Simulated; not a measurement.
## Single-point calculation of PtTe

System: PtTe (4 atoms in the cell).
Method: DFT PBE, scalar-relativistic, plane waves, PAW, spin-polarised.

The structure derives from an entry of the Crystallography Open Database. It belongs to a series of runs on one base structure; here: bands on a fine mesh, Fermi surface.

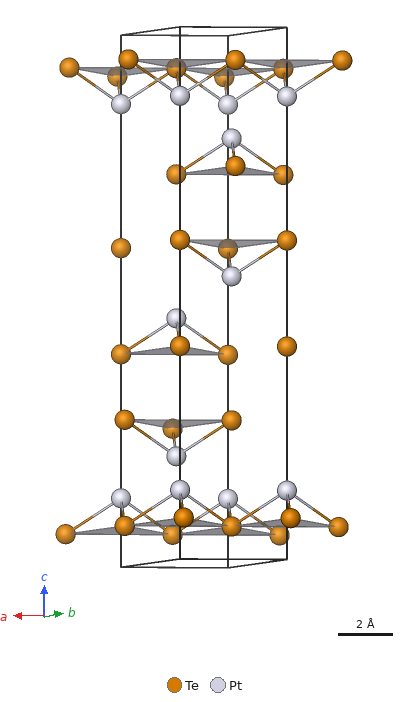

The structure as given in the input (polyhedral view of the cell 3 times as large as that of the calculation, set on its symmetry axes, seen at an oblique angle; polyhedra are completed across the faces of the cell). An atom can appear more than once, as a periodic image.

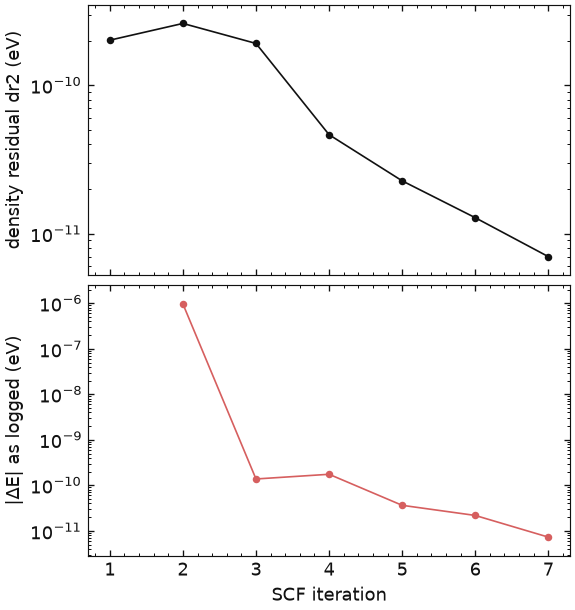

Convergence of the self-consistent field: density residual dr2 and size of the energy change against the SCF iteration. The residual falls almost steadily, with no more than small rises.

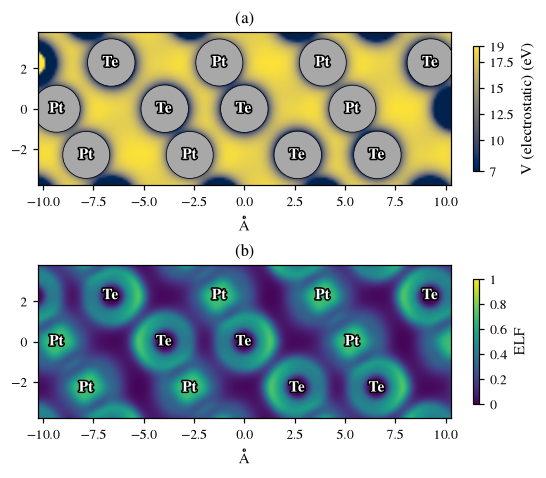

(a) electrostatic potential (local pseudopotential plus Hartree) felt by an electron; (b) ELF on the (110) plane of the conventional cell. Grey discs, where drawn, cover atomic cores. Atoms in the plane: Te and Pt. Te–Pt (2.61 Å): the ELF is about 0.50 at the midpoint. The strong features right at Pt lie inside the PAW spheres (semicore, d or f shells) and say nothing about bonding. Outside the cores the potential energy rises away from the atoms and is highest about 2.4 Å from the nearest atoms; outside the discs it spans about 12 eV, and its zero is arbitrary. The fields are those of the smooth PAW valence density.

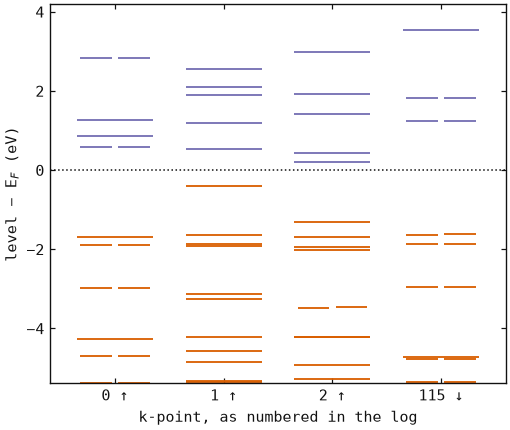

Kohn–Sham levels near the Fermi level (dotted) at the few k-points that the log prints; levels within 0.02 eV of each other stand side by side. The system is metallic on the full mesh.

The input that produced these results follows, with the program's output.

## The input
```yaml
crystal:
  lattice:
    - [1.9888392651, 1.1482568851, 6.612402701]
    - [-1.9888392651, 1.1482568851, 6.612402701]
    - [0.0, -2.2965137702, 6.612402701]
  atoms:
    - { symbol: Te, position: [0.5997103469, 0.5997103469, 0.5997103469] }
    - { symbol: Te, position: [0.4002896531, 0.4002896531, 0.4002896531] }
    - { symbol: Pt, position: [0.8704031502, 0.8704031502, 0.8704031502], spin: 0.05 }
    - { symbol: Pt, position: [0.1295968498, 0.1295968498, 0.1295968498], spin: 0.05 }
basis:
  ecutwfc: 420
  ecutrho_ratio: 4
kpoints:
  mp_grid: { grid: [10, 10, 10] }
hamiltonian:
  xc: pbe
scf:
  occupations: { method: gaussian, width: 0.05 }
  lower_state_search: "off"
output:
  forces: true
  stress: true
  eigenvalues: true
  populations: true
  eigenstates:
    nscf_kmesh: { grid: [14, 14, 14] }
    de_dk: true
    e_range: [-2.5, 2.5]
  write_density: true
  write_potential: true
  elf: true
  volumetric_format: npy
magnetization:
  spin_polarized: true
checkpoint:
  read: start.run
  write: ck
  compress: false
  write_wavefunctions: false
  write_every: 100000
```

Run as:
```bash
dft run input.yaml --threads 4 --pin off --max-ram 9216MiB --backend cpu --events-out ev --progress --plain --runs-dir out
```

## What the program printed
```
Warning: checkpoint.read: basis.fft_grid_basis: the saved state records [[1, 0, -1], [0, 1, -1], [0, 0, 1]]; without it this run's FFT boxes would lie on [[1, -1, 0], [0, 1, 0], [0, -1, 1]]; this run lays them on the saved basis, on which the saved density and orbitals are stored
Engine: dft, aarch64-unknown-linux-gnu
Pseudopotentials: kind: paw
Pseudopotential: Te, paw, valence charge 16, recommended cutoff 420 eV (normal), Te.paw
Pseudopotential: Pt, paw, valence charge 18, recommended cutoff 420 eV (normal), Pt.paw
Functional definition: PBE
  parameter kappa = 0.804
  parameter beta = 0.06672455060314922
  exchange = pbe_x(kappa = kappa, mu = beta*pi^2/3)
  correlation = pbe_c(beta = beta)
Crystal: 4 atoms, lattice volume = 90.604 Å³
Basis set: ecut = 420 eV, 1787 PW (Γ), FFT grids on a1−a3, a2−a3, a3, exchange–correlation on 54×54×96 points (8 copies of the dense FFT grid, shifted against one another)
Bands: 41, of which v1, the nominal top of the filled ones, is band 34 counted from 1 (33 counted from 0)
Symmetry: 12 space group operations
Space group: R-3m (ITA 166), of the structure as read, at distance tolerance 4.5e-5 Å
Magnetic group: BNS 166.97 (UNI 1327), of the structure as read, at distance tolerance 4.5e-5 Å
k-points: 116 of 1000
Non-local potential: Te, projectors of the file, l = 0: 2, l = 1: 2, l = 2: 2, l = 3: 2
Non-local potential: Pt, projectors of the file, l = 0: 3, l = 1: 2, l = 2: 2, l = 3: 1
PAW form: soft (Blöchl's): semilocal exchange-correlation on the pseudo side does not see the compensation charge
PAW one-centre angular grid: Te, 590 points (default); XC on 64 Gauss nodes
PAW one-centre angular grid: Pt, 590 points (default); XC on 64 Gauss nodes
Initial density: read from a saved state, or passed on in memory by an earlier SCF of this step, an earlier step, the calling program or the single point that the run made first
Starting moments: Σ|m| = 0.1 μB on 2 of 4 sites; this step starts from the density that it was given
Initial wavefunctions: pseudopotential atomic-orbital guess
Functional: x = pbe(κ = 0.804, μ = 0.2195149727645171), c = pbe(β = 0.06672455060314922)
iter 1 solved again at ethr=1.67e-7 eV; its pass at ethr=3.10e-3 eV (dr2=1.13e-4 eV) is discarded
SCF iter   1: F=—  HF=-39007.241882 eV  |F-HF|=—  |Δ(HF+E_count)|=         —  Δρ=2.17e-7 (↑2.17e-7 ↓2.17e-7)  dr2=2.02e-10  dr2_m=1.41e-15  M=-0.000 μB ∫|m|=0.000 μB  β_m=0.30  ethr=1.67e-7  ⟨swp⟩=4.0  Hψ=62704  notcnv=0
eigensolver tolerance schedule: the retry pair's looser diagonalisation over-reported the residual by 560934.52 of it (diagonalisation noise at an unbounded share of the residual, at the tolerance the schedule requests for it); recorded, not acted on — ethr = c·dr2/N_el stays at c = 1.0e-1
preconditioner: auto → Kerker (q_TF=auto, 2.601 Å⁻¹)  [metal: Δε(μ)=0.012 eV  Ē_g=8.709 eV  σ=0.050 eV  W_gap=0.13  n_scr=28 (ndim 8)  ℏωp=22.1 eV  f_vac=0.014  D(μ)=2.60/eV (n_scr^D=22)]
spin=Collinear: Kerker preconditioning applied to the charge; magnetization (m = ρ↑ − ρ↓) channel mixes plain (no charge-response kernel on spin).
SCF iter   2: F=—  HF=-39007.241883 eV  |F-HF|=—  |Δ(HF+E_count)|=   9.71e-7  Δρ=2.25e-7 (↑2.25e-7 ↓2.25e-7)  dr2=2.62e-10  dr2_m=5.29e-16  M=-0.000 μB ∫|m|=0.000 μB  β_m=0.30  ethr=1.00e-12  ⟨swp⟩=4.0  Hψ=28221  notcnv=0
SCF iter   3: F=—  HF=-39007.241883 eV  |F-HF|=—  |Δ(HF+E_count)|=  1.38e-10  Δρ=1.83e-7 (↑1.83e-7 ↓1.83e-7)  dr2=1.92e-10  dr2_m=3.52e-16  M=-0.000 μB ∫|m|=0.000 μB  β_m=0.65  ethr=1.00e-12  ⟨swp⟩=1.0  Hψ=9512  notcnv=0
SCF iter   4: F=—  HF=-39007.241883 eV  |F-HF|=—  |Δ(HF+E_count)|=  1.75e-10  Δρ=1.53e-7 (↑1.53e-7 ↓1.53e-7)  dr2=4.65e-11  dr2_m=3.24e-16  M=0.000 μB ∫|m|=0.000 μB  β_m=0.74  ethr=1.00e-12  ⟨swp⟩=2.1  Hψ=11500  notcnv=0
SCF iter   5: F=—  HF=-39007.241883 eV  |F-HF|=—  |Δ(HF+E_count)|=  3.64e-11  Δρ=1.10e-7 (↑1.10e-7 ↓1.10e-7)  dr2=2.27e-11  dr2_m=2.86e-16  M=0.000 μB ∫|m|=0.000 μB  β_m=0.87  ethr=1.00e-12  ⟨swp⟩=1.0  Hψ=9512  notcnv=0
SCF iter   6: F=—  HF=-39007.241883 eV  |F-HF|=—  |Δ(HF+E_count)|=  2.18e-11  Δρ=7.58e-8 (↑7.58e-8 ↓7.57e-8)  dr2=1.28e-11  dr2_m=1.79e-16  M=0.000 μB ∫|m|=0.000 μB  β_m=0.93  ethr=1.00e-12  ⟨swp⟩=1.0  Hψ=9512  notcnv=0
SCF iter   7: F=-39007.241883 eV  HF=-39007.241883 eV  |F-HF|=0.00e0  |Δ(HF+E_count)|=  7.28e-12  Δρ=5.44e-8 (↑5.44e-8 ↓5.44e-8)  dr2=6.99e-12  dr2_m=9.57e-17  M=0.000 μB ∫|m|=0.000 μB  ethr=1.00e-12  ⟨swp⟩=4.9  Hψ=33227  notcnv=0
WARN: the starting moments were not kept: the SCF closed with an absolute magnetisation of 1.8e-8 μB, where they sum to 0.1 μB in size (2 sites). That is at most 0.1 of that sum. Measured as dr2_m measures the in/out step, that magnetisation stands 1.5e-17 eV from none, at or under the dr2_threshold of 1.0e-11 eV: it is no larger than a step whose dr2_m would equal this threshold. The system may hold no moment; this SCF shows only that its start led to no more than that. This SCF took its magnetisation from a saved state (the deck's checkpoint.read, a session's seed or a resume), or from the single point or search that the run made first, and not from the starting moments. Where the run's atoms have moved since that state, how it is taken is a key of its own (checkpoint.density_extrapolation: follow_atoms, where typed, takes the whole of its magnetisation to them with its atoms, but for some exceptions; the density_extrapolation keyword of a session's seed is the same key). To be rid of a resumed run's state, run its deck in a fresh run directory. To be rid of the state of a single point that the run made first, give starting moments in the input or, where a deck that gives them still makes one, type scf.lower_state_search: off. To try another start, run it without that state.
SCF 1 converged in 7 iterations: F = -39007.241883 eV  dr2 = 6.99e-12
  greatest PAW one-centre occupation: 1.000 electrons in one spin orbital (limit 2), on the Pt atom at site 3 (counted from 0), in its partial waves of l = 0
NSCF: frozen V_eff on 288 k-points
SCF converged after 7 iterations
Magnetization: 0.0000 μB (34.0000 up, 34.0000 down)
Absolute magnetization: 0.0000 μB (∫|ρ↑−ρ↓|, with the PAW one-centre terms)
Spin contamination: 0.0000 ħ² per cell (⟨S²⟩ above its minimum at these occupations)
Per-site moments (μB) at R_I (Å): [(3.0916561876347575e-9, 1.0770961217389894), (3.0916559627471597e-9, 1.0770961217389894), (1.3063663454960994e-9, 1.0770961217389894), (1.3063664276501202e-9, 1.0770961217389894)]
Free energy (F): -39007.241883 eV
Harris-Foulkes:  -39007.241883 eV  (|F-HF|=0.00e0)
Internal energy: -39007.238633 eV  (E = F + TS)
E sigma→0 (E₀):  -39007.240258 eV
Entropy (-TS):   -0.003250 eV (-0.813 meV/atom)
Fermi energy:    14.562331 eV
--- Per-component energies (eV) ---
  E_band       = -922.883224
  E_kinetic    = 1640.658985
  E_local      = -6849.738657  (includes V_loc(G=0)·N_el)
  E_nonlocal   = -221.444317
  E_hartree    = 3331.707466
  E_xc         = -773.841538
  E_vxc        = -816.292163  (∫ρ·V_xc dr)
  E_paw        = -28234.100154  (= ΣΔE_a)
  E_vpaw       = -1339.482136  (= ΣTr[D̂ρ^β])
  E_aug_tail   = 0.000007  (compensation charges beyond the density's cutoff)
  E_ewald      = -7900.480424
  E_smearing   = -0.003250  (= −TS)
  E_closure    = 0.000000  (closes the sum)
  Σ components = -39007.241883   (vs F -39007.241883, Δ=0.00e0)
--- Forces (eV/Å), atoms counted from 1 ---
  atom   1  Te     0.00000000    -0.00000000    -0.00209484
  atom   2  Te     0.00000000     0.00000000     0.00209484
  atom   3  Pt     0.00000000     0.00000000     0.01671254
  atom   4  Pt     0.00000000    -0.00000000    -0.01671254
  max |Σ_I F_I| component: 5.78e-19 eV/Å
--- Stress (GPa, compression-positive) ---
        3.349279       0.000000       0.000000
        0.000000       3.349279      -0.000000
        0.000000      -0.000000       3.343532
  P = ⅓ Tr σ = 3.3474 GPa (33.474 kbar)
--- Band table (eV; the first three rows and the last of 232) ---
  k-point 0 ↑: bands = ["-83.7806", "-83.7595", "-38.1294", "-38.1294", "-38.0004", "-38.0004", "-37.9603", "-37.8616", "-22.7962", "-22.7962", "-22.7916", "-22.7916", "-22.7709", "-22.7709", "-22.7673", "-22.7673", "-22.7615", "-22.7608", "1.2680", "2.9114", "7.7731", "9.1799", "9.1799", "9.8704", "9.8704", "10.2973", "11.5866", "11.5866", "12.6612", "12.6612", "12.8673", "15.1395", "15.1395", "15.4096", "15.8203", "17.3835", "17.3835", "19.2578", "20.7490", "20.9370", "20.9370"]
  k-point 1 ↑: bands = ["-83.7801", "-83.7600", "-38.1309", "-38.1294", "-38.0123", "-37.9990", "-37.9488", "-37.8618", "-22.7962", "-22.7960", "-22.7917", "-22.7912", "-22.7712", "-22.7710", "-22.7675", "-22.7670", "-22.7613", "-22.7604", "1.3699", "2.9437", "7.8851", "9.2002", "9.2417", "9.7234", "9.9997", "10.3355", "11.2938", "11.4284", "12.6482", "12.6806", "12.9249", "14.1706", "15.0943", "15.7587", "16.4466", "16.6572", "17.1072", "19.6724", "20.3527", "20.9065", "21.2097"]
  k-point 2 ↑: bands = ["-83.7788", "-83.7613", "-38.1348", "-38.1293", "-38.0326", "-37.9956", "-37.9293", "-37.8626", "-22.7961", "-22.7953", "-22.7920", "-22.7903", "-22.7718", "-22.7713", "-22.7679", "-22.7663", "-22.7607", "-22.7596", "1.6560", "3.0382", "8.1407", "9.0959", "9.2792", "9.6380", "10.3317", "10.3552", "11.0871", "11.0953", "12.5369", "12.6090", "12.8615", "13.2395", "14.7539", "14.9841", "15.9761", "16.4906", "17.5328", "19.4586", "20.2280", "20.9592", "21.8237"]
  k-point 115 ↓: bands = ["-83.7806", "-83.7595", "-38.1294", "-38.1294", "-38.0004", "-38.0004", "-37.9603", "-37.8616", "-22.7963", "-22.7963", "-22.7916", "-22.7916", "-22.7713", "-22.7713", "-22.7669", "-22.7669", "-22.7630", "-22.7593", "1.7921", "2.0800", "9.1646", "9.2128", "9.2128", "9.7973", "9.7973", "9.8431", "11.5997", "11.5997", "12.6811", "12.6811", "12.9157", "12.9336", "15.7936", "15.7936", "16.3739", "16.3739", "18.1056", "19.1294", "19.2867", "21.3800", "21.3800"]
--- Löwdin populations: 4 sites ---
  site symbol       q [e]    m [muB]
     0     Te     15.8952     0.0000
     1     Te     15.8952     0.0000
     2     Pt     17.8968     0.0000
     3     Pt     17.8968     0.0000
  spilling = 0.006117 (of n_electrons = 68.000000)
--- Fermi surface from the table of eigenstates, both spin states counted (twice the sheets' area in a run without spin) ---
  How far the three rows differ hints at the mesh's error and does not bound it.
  reading                E - E_F (eV)   area (Å⁻²)  resistivity times mean free path along x, y, z (Ω·m²), under one mean free path over the surface
  by tetrahedra               -0.0079       28.317  9.6346e-16  9.6346e-16  1.4227e-15
  by the states' slopes        0.0085       28.290  9.7226e-16  9.7226e-16  1.3908e-15
  on every second point       -0.0289       27.421  1.0383e-15  1.0383e-15  1.3077e-15
```

## File populations.tsv
```
# site	symbol	l	j	q_up	q_dn
# orbitals = lowdin
# n_electrons = 68.000000
# spilling = 0.006117
0	Te	0_5S	-	0.936566	0.936566
0	Te	1_5P	-	2.011637	2.011637
0	Te	2_4D	-	4.999416	4.999416
1	Te	0_5S	-	0.936566	0.936566
1	Te	1_5P	-	2.011637	2.011637
1	Te	2_4D	-	4.999416	4.999416
2	Pt	0_5S	-	0.991751	0.991751
2	Pt	0_6S	-	0.452883	0.452883
2	Pt	1_5P	-	2.997691	2.997691
2	Pt	2_5D	-	4.506065	4.506065
3	Pt	0_5S	-	0.991751	0.991751
3	Pt	0_6S	-	0.452883	0.452883
3	Pt	1_5P	-	2.997691	2.997691
3	Pt	2_5D	-	4.506065	4.506065
```

## Key numbers

| quantity | value |
| --- | --- |
| outcome | converged |
| space group (tolerance 0.01 Å) | R-3m (166) |
| electrons treated | 68 |
| free energy | −39007.2419 eV |
| Fermi energy | 14.562 eV |
| gap on the k-point mesh | none (metallic) |
| net moment of the cell | 0.00 μB |
| integrated absolute moment | 0.00 μB |
| pressure | 3.35 GPa |
| largest force (length of the vector) | 0.017 eV/Å |
| hardware | 4 threads of Arm Neoverse V1, 24 GiB of memory available, shared host |
| wall time | 38 s (CPU time 2.5 min) |
| peak memory | 1.4 GiB |

## Notes

Warnings of the run: some starting moments were not kept; the state was not tested for a lower one. Spin–orbit coupling is left out, which matters for Pt.
